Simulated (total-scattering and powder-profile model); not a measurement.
# K₄Br₂O: the same G(r) from short and from long data

K₄Br₂O in the tetragonal space group I4/mmm; a = 5.145 Å and c = 16.527 Å. G(r) was computed from the structure for X-rays, with the data cut at Q = 8, 16 and 27 Å⁻¹.

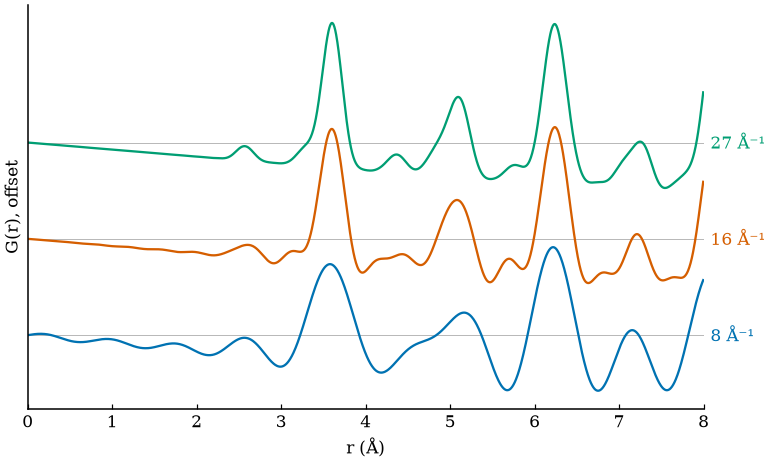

Two distances can be told apart only if they differ by about π/Q_max, which is 0.39 Å at 8 Å⁻¹ and 0.12 Å at 27 Å⁻¹. Thermal motion sets another limit: the pairs at the first distance alone give a peak about 0.24 Å wide, however far the data go. The cut also leaves ripples around every peak, with a period of about 2π/Q_max, 0.79 Å in the lowest curve. They are no distances, though they look like small peaks.
